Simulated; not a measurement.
# The vacancy V_F in LiNbF6 (R-3) at charge −1, part 2 of 2

How does the lattice of LiNbF6 (R-3) respond to V_F at charge −1, and which states lie at the filling edge? The model is a cell of 64 host atoms with 1 F taken out.

Plane-wave PAW DFT, PBEsol; relaxation and single points of a defect supercell at fixed charge in a uniform background.

So far: The structure; Geometry, PBEsol.

**2. Geometry, PBEsol (continued)**

Level of this step: plane-wave PAW DFT, PBEsol; relaxation of all atoms of a defect supercell at fixed charge in a uniform background.

Relaxation path:

```tsv
step	energy less that of the first step (eV)	largest force component (eV/Å)
1	0.0000	2.9063
2	-1.1739	1.4837
3	-1.5520	0.7279
4	-1.6584	0.2438
5	-1.7040	0.2001
6	-1.7204	0.0702
7	-1.7299	0.0610
8	-1.7368	0.0539
9	-1.7400	0.0347
10	-1.7425	0.0269
11	-1.7432	0.0132
```

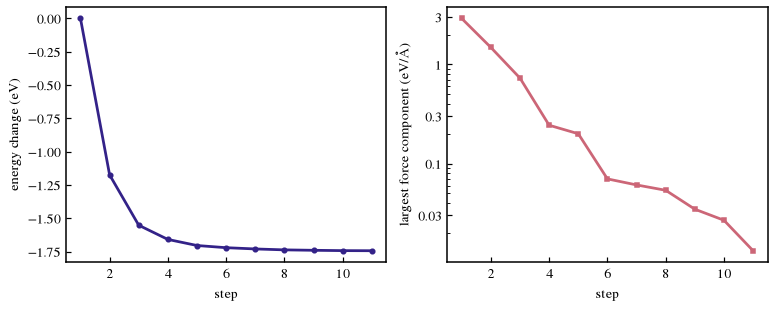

Energy and largest force along the relaxation.

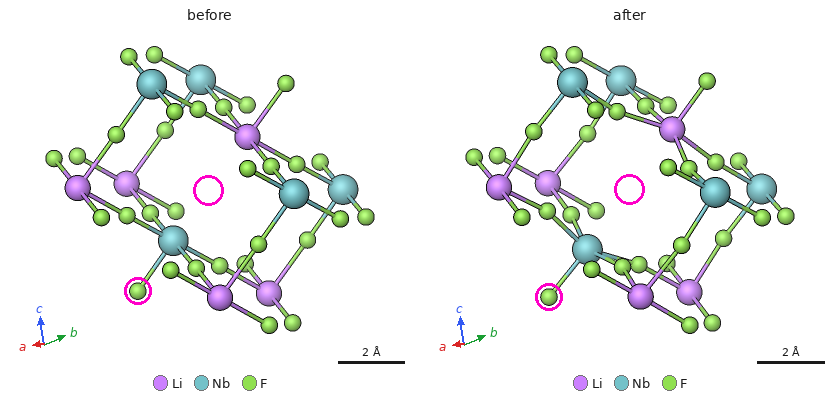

Before and after: the atoms that start within 5 Å of the centre. F34, which moves most, is ringed if it is among them. A ring with no atom in it marks the empty centre.

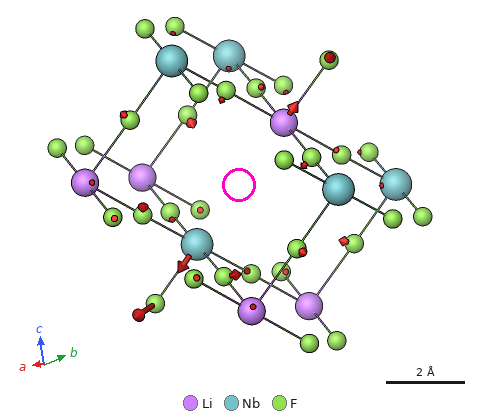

Displacements in the relaxation from the typed sites near the centre, exaggerated, the mean shift taken out; the longest in the cell stands for 0.75 Å. A ring marks the centre wherever it is empty.

The atoms that moved most (Å, from the sites as typed, ahead of the random displacement, the mean shift of all atoms taken out):

```tsv
atom	dx	dy	dz	length
F34	0.475	0.318	0.484	0.749
Nb57	0.230	0.139	-0.220	0.348
Li25	-0.144	-0.077	0.210	0.266
F37	-0.164	-0.125	-0.156	0.259
F35	0.163	0.154	-0.113	0.252
F38	-0.152	-0.088	0.143	0.226
F15	-0.176	-0.093	0.106	0.226
F54	-0.202	-0.002	-0.071	0.214
```

The largest force component ends at 0.0132 eV/Å, within the tolerance of 0.02 eV/Å. The energy fell by 1.74 eV, counted from the randomly displaced start.

The atoms nearest to the centre after the run:

```tsv
atom	distance (Å)
Nb57	2.253
Li25	2.281
F54	2.600
F47	2.623
F21	2.704
F12	2.737
F28	2.771
F29	2.781
F31	2.820
```

**3. Single point on the relaxed structure**

Defect states can disperse in a cell of this size, so the energy is taken again at a 2×2×2 shifted mesh, on the relaxed structure. This run also reports how far each state near the gap is spread, and the spin density at the nuclei.

The sampling is now a 2×2×2 shifted mesh.

The input, qm1_M2.point/input.yaml:

```yaml
crystal:
  checkpoint: "../qm1_M2.relax.run"
  host: checkpoint
total_charge: -1
basis:
  ecutwfc: 420
  xc_grid: 2
hamiltonian:
  xc: pbesol
kpoints:
  mp_grid: { grid: [2, 2, 2], shift: [0.5, 0.5, 0.5] }
magnetization:
  spin_polarized: true
  initial_magnetization: 2
  spin_locking: { lock_magnetization: hard }
scf:
  occupations: { method: fermi_dirac, width: 0.01 }
  max_iter: 80
output:
  forces: true
  eigenvalues: true
  charged_corrections:
    epsilon: 2.11
    static_epsilon: 6.37
    defect_position: [0.37903, 0.619844, 0.622029]
  eigenstates: { localisation: true }
  populations: true
  efg: {}
  band_densities: [{ bands: [v1, v1] }, { bands: [c1, c1] }]
  write_density: true
  write_potential: true
  volumetric_format: npy
  elf: true
checkpoint:
  read: "../qm1_M2.relax.run"
  write: "../qm1_M2.point.run"
  compress: false
  write_wavefunctions: false
  write_every: 100000
```

The run is started by

```bash
$ dft run input.yaml --threads 4 --pin off --max-ram 7536MiB --backend cpu --events-out ev --progress --plain --runs-dir out
```

Numbers of over 12 decimals in the logs are rounded to 6 here.

The program printed:

```text
[...]
crystal.checkpoint: the structure is that of <dir>, a `relax` run, at its step 11: its result, under pbesol at a charge of -1 e; 63 atoms read, 0 with a starting moment; crystal.structure_sha256 for this input is
Nb: output.efg is read without spin–orbit coupling, which moves field gradients at and beside such atoms by some per cent and up to a factor of two; PAW files take it under magnetization.noncollinear and magnetization.spin_orbit
[...]
Crystal: 63 atoms, lattice volume = 972.017 Å³
Basis set: ecut = 420 eV, 18907 PW (Γ), exchange–correlation on 150×150×150 points (8 copies of the dense FFT grid, shifted against one another)
Bands: 293, of which v1, the nominal top of the filled ones, is band 229 counted from 1 (228 counted from 0)
Symmetry: 1 space group operations
[...]
k-points: 4 of 8 (time reversal used)
[...]
Stability of the state it starts from, as read at its close in the collinear treatment: not read negative (Ritz values of 1 − χ₀K, real part plus size of imaginary part, from 0.61 to 0.71, by its mixing steps under no symmetry); [...]
Starting moments: Σ|m| = 2 μB on 63 of 63 sites; this step starts from the density that it was given
[...]
iter 1 solved again at ethr=2.87e-5 eV; its pass at ethr=3.10e-3 eV (dr2=1.31e-1 eV) is discarded
[...]
SCF iter  34: F=-75269.016481 eV  HF=-75269.016481 eV  |F-HF|=4.37e-9  |Δ(HF+E_count)|=  7.28e-11  Δρ=5.93e-7 (↑5.93e-7 ↓1.19e-7)  dr2=5.92e-9  dr2_m=7.89e-10  M=2.000 μB ∫|m|=2.086 μB  ethr=4.26e-12  ⟨swp⟩=5.0  Hψ=9577  notcnv=0
SCF 1 converged in 34 iterations: F = -75269.016481 eV  dr2 = 5.92e-9
[...]
SCF converged after 34 iterations
[...]
Magnetization: 2.0000 μB (230.0000 up, 228.0000 down)
Absolute magnetization: 2.0942 μB (∫|ρ↑−ρ↓|, with the PAW one-centre terms)
[...]
Per-site moments (μB) at R_I (Å): [(3.5592100795049057e-6, 0.832002), (0.079428, 0.786682), (0.00228559, 0.786762), [... 60 left out ...]
Free energy (F): -75269.016481 eV
[...]
Internal energy: -75269.001151 eV  (E = F + TS)
E sigma→0 (E₀):  -75269.008816 eV
Entropy (-TS):   -0.015330 eV (-0.243 meV/atom)
Fermi energy:    4.402169 (↑ 4.402169, ↓ 1.788622) eV
[...]
--- Forces (eV/Å), atoms counted from 1 ---
  atom   1  Li     0.00051794     0.00152829    -0.00878575
  atom   2  Nb     0.00558297     0.00264246    -0.00604495
  [... 9 atoms left out ...]
  atom  12  F     -0.00726840    -0.01841616    -0.01968077
  [... 8 atoms left out ...]
  atom  21  F     -0.01579262    -0.00013118    -0.01566640
  [... 3 atoms left out ...]
  atom  25  Li    -0.00580083    -0.00364997    -0.01318986
  [... 2 atoms left out ...]
  atom  28  F      0.00950324     0.02661717    -0.00176154
  atom  29  F      0.02903485    -0.00461423     0.00130235
  atom  30  F     -0.01448079    -0.00489510     0.02076077
  atom  31  F     -0.01191958    -0.00781105     0.01910157
  [... 15 atoms left out ...]
  atom  47  F      0.01648490    -0.00255326     0.01515983
  [... 6 atoms left out ...]
  atom  54  F      0.00712379     0.02402944     0.01731358
  [... 2 atoms left out ...]
  atom  57  Nb    -0.01719720    -0.01277316     0.00352564
  [... 6 atoms left out ...]
  max |Σ_I F_I| component: 3.75e-6 eV/Å
--- PAW observables at the nuclei: V_zz in 10²¹ V/m², potentials from the cell's mean, atoms counted from 1 ---
  [... 22 lines on atoms farther from the defect left out ...]
  atom  12  F  V_zz =    +5.150683   η = 0.7162   by run symmetry: allowed
            electrostatic potential = -732.845726 V   contact ρ = 3109.940653 e/Å³   contact ρ_s (e/Å³): all electrons -0.011013, valence -0.007091
  [... 16 lines on atoms farther from the defect left out ...]
  atom  21  F  V_zz =    +5.138629   η = 0.7309   by run symmetry: allowed
[...]
atom  25  Li V_zz =    +0.077611   η = 0.0639   by run symmetry: allowed
[...]
atom  28  F  V_zz =    +5.262184   η = 0.1292   by run symmetry: allowed
[...]
atom  29  F  V_zz =    +5.318217   η = 0.1074   by run symmetry: allowed
[...]
atom  30  F  V_zz =    +5.042812   η = 0.1352   by run symmetry: allowed
[...]
atom  31  F  V_zz =    +5.082890   η = 0.1444   by run symmetry: allowed
[...]
atom  47  F  V_zz =    +6.603051   η = 0.1592   by run symmetry: allowed
[...]
atom  54  F  V_zz =    +6.593680   η = 0.1819   by run symmetry: allowed
[...]
atom  57  Nb V_zz =   +13.922857   η = 0.6508   by run symmetry: allowed
[...]
--- Charged-cell corrections in eV (Makov–Payne, q = -1.000 e, ε = 2.110 of the electrons, 6.370 with the ions) ---
[...]
E_corr1          = +0.994919  (monopole, q²α_M/2εL)
  F Makov-Payne    = n/a  (the rows are of the electrons' constant alone; dft place-levels tells what screens the charge)
[...]
--- Band table (eV; the first three rows and the last of 8) ---
[...]
[... further k-points left out ...]
--- Löwdin populations: 63 sites ---
  site symbol       q [e]    m [muB]
     0     Li      2.2440     0.0000
     1     Nb     11.1075     0.1357
  [... 9 atoms left out ...]
    11      F      7.4440     0.0061
  [... 8 atoms left out ...]
    20      F      7.4422     0.0050
  [... 3 atoms left out ...]
    24     Li      2.2224     0.0014
  [... 2 atoms left out ...]
    27      F      7.4435     0.0045
    28      F      7.4457     0.0051
    29      F      7.4396     0.0029
    30      F      7.4410     0.0034
  [... 15 atoms left out ...]
    46      F      7.4557     0.0235
  [... 6 atoms left out ...]
    53      F      7.4576     0.0244
  [... 2 atoms left out ...]
    56     Nb     11.3285     0.8564
  [... 6 atoms left out ...]
  spilling = 0.004442 (of n_electrons = 458.000000)
--- Band densities, each state counted as filled ---
  window                                       electrons  max residual (eV)  cut levels
  bands: [v1, v1]                    1.000000 + 1.000000             4.2e-5           0
  bands: [c1, c1]                    1.000000 + 1.000000             4.9e-5           0
```

Elapsed: 7.3 min, on 4 threads of Arm Neoverse V1, shared host; peak memory 5.4 GiB.

In the SCF lines HF is the Harris–Foulkes energy and dr2 the Hartree energy of the density residual, in eV; the loop may stop once dr2 is under the threshold and the program's other checks hold. Hψ counts applications of the Hamiltonian.

Under PBEsol at a 2×2×2 shifted mesh the largest force component on this structure is 0.04 eV/Å.

From eigenstates.tsv, first k-point; energies on the run's zero. The participation number counts the atoms that a state is spread over, of 63; bands count from 0.

```tsv
spin	band	energy (eV)	occupation	participation	largest share on	share
down	222	-1.189	1.00	13.1	F24	0.13
down	223	-1.155	1.00	19.8	F47	0.08
down	224	-1.103	1.00	20.0	F61	0.06
down	225	-1.096	1.00	20.2	F63	0.06
down	226	-1.053	1.00	16.1	F28	0.07
down	227	-0.919	1.00	6.3	F54	0.21
down	228	4.505	0.00	8.9	Nb33	0.22
down	229	4.509	0.00	9.5	Nb26	0.23
down	230	4.513	0.00	7.8	Nb33	0.30
down	231	4.523	0.00	10.6	Nb33	0.21
down	232	4.531	0.00	7.8	Nb2	0.31
up	225	-1.100	1.00	22.2	F61	0.06
up	226	-1.065	1.00	16.2	F29	0.07
up	227	-0.929	1.00	6.4	F12	0.20
up	228	4.084	1.00	2.3	Nb57	0.64
up	229	4.382	0.88	10.8	Nb49	0.18
up	230	4.399	0.58	12.9	Nb10	0.13
up	231	4.413	0.25	10.2	Nb33	0.21
up	232	4.415	0.21	10.5	Nb33	0.20
up	233	4.428	0.07	8.5	Nb2	0.29
up	234	4.441	0.02	6.7	Nb26	0.31
up	235	4.455	0.01	13.0	Nb33	0.16
```

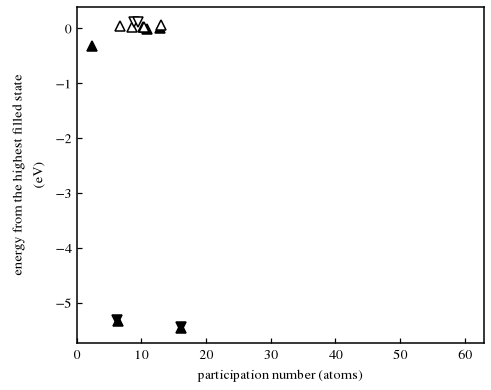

States next to the filling edge at the first k-point: energy against spread. Filled marks are occupied, open marks empty; triangles up and down are the spins.

Löwdin populations of the atoms near the centre, and their excess over far atoms of the same element, which can also hold differences between inequivalent host sites (the log counts sites from 0):

```tsv
atom	distance from the centre (Å)	electrons	excess
Nb57	2.25	11.328	0.228
Li25	2.28	2.222	-0.022
F54	2.60	7.458	0.037
F47	2.62	7.456	0.035
F21	2.70	7.442	0.022
F12	2.74	7.444	0.023
F28	2.77	7.444	0.023
F29	2.78	7.446	0.025
```

The largest moments in the atoms' spheres: Nb57 0.37, Nb49 0.09, Nb41 0.08, Nb2 0.08, Nb10 0.07, Nb18 0.06 μB.

Contact couplings A = (2/3) μ0 ge μB gN μN ρs / (2S h), for each element's most abundant magnetic isotope:

```tsv
atom	isotope	distance from the centre (Å)	contact spin density (e/Å³)	A (MHz)
Nb57	93Nb	2.25	3.52	285.9
F34	19F	4.06	0.132	41.2
Nb49	93Nb	4.43	-0.444	-36.1
Nb41	93Nb	4.45	-0.426	-34.6
Nb2	93Nb	6.04	-0.399	-32.4
F54	19F	2.60	0.0882	27.5
Nb10	93Nb	4.36	-0.329	-26.8
F47	19F	2.62	0.0854	26.6
Nb18	93Nb	4.35	-0.324	-26.3
Nb26	93Nb	5.82	-0.290	-23.6
```

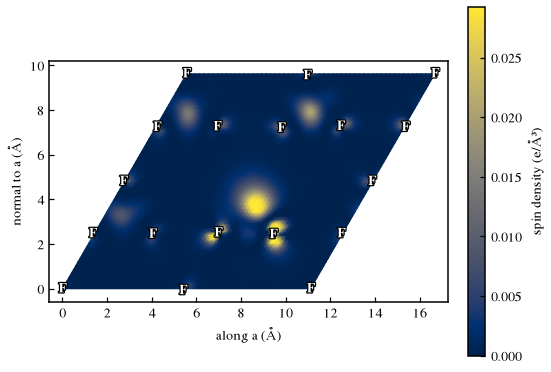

Spin density in the ac plane at fractional y = 0.620, through the centre, with atoms of F within 0.45 Å of it.

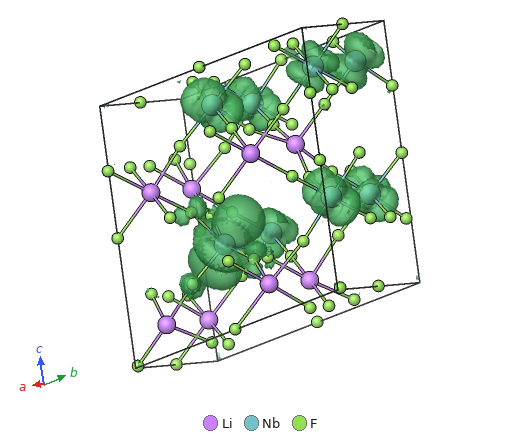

Surface of spin density = 0.014 e/Å³, which holds about 70 % of the integral of its size. Bonds to atoms that aren't drawn are left out.

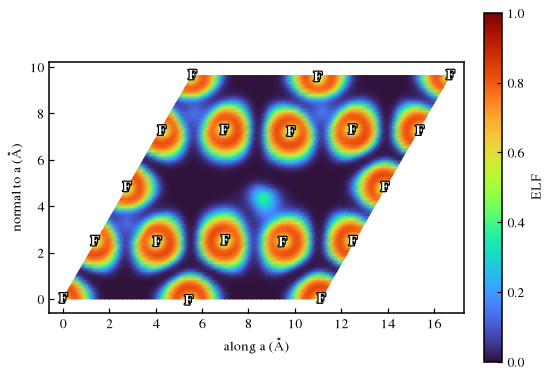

ELF in the ac plane at fractional y = 0.620, through the centre, with atoms of F within 0.45 Å of it. It is the smooth field of the valence electrons, not physical close to the nuclei.

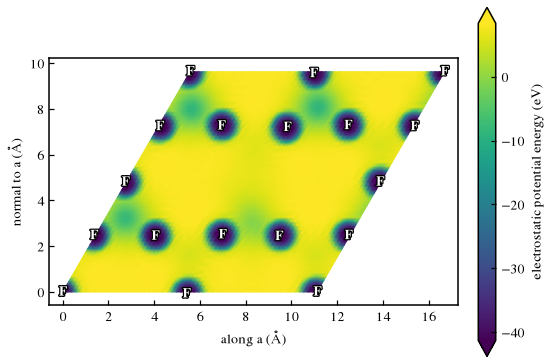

Electrostatic potential energy in the ac plane at fractional y = 0.620, through the centre, with atoms of F within 0.45 Å of it. With pseudopotentials it is smooth inside the atoms' cores, unlike the true potential.

**4. Summary of results**

```json
{
  "charge": "−1",
  "total moment": "2.00 μB, locked in the input",
  "energy gained in the first finished relaxation of this state as set up": "1.74 eV, from the randomly displaced start",
  "largest displacement from the ideal sites": "0.75 Å",
  "atoms nearest to the centre": "Nb 2.25, Li 2.28, F 2.60, F 2.62, F 2.70, F 2.74, F 2.77, F 2.78 Å",
  "states at the filling edge": "filled in part"
}
```

At charge −1 the cell relaxes by 1.74 eV from its start (a figure that depends in part on that start) in its first finished relaxation; after the last one (PBEsol) atoms stand up to 0.75 Å from the ideal sites. The energy fell by 1.743 eV from the randomly displaced start; against the sites as typed, F34 ends farthest off, by 0.75 Å, once the mean shift is taken out. Under PBEsol at a 2×2×2 shifted mesh, some levels at the filling edge are filled in part, under a smearing of 0.01 eV. Keep in mind: PBEsol makes the gap too small and tends to spread out bound carriers.

[Logs are printed without paths, hosts, clocks, repeated set-up lines and the standing remarks that a program may print on its own settings, such as how far it seeks lower states.]

[Hosts, paths, dates, database ids (printed as entryN), source tags and the programs' standing remarks are cut or masked in the printed files.]

[A defect's name tells the site on which it was built; relaxed atoms can leave that site.]

[For some hosts the program warned that the k-mesh of the response run may be too coarse for force constants and the static dielectric constant; such warnings are not shown here.]
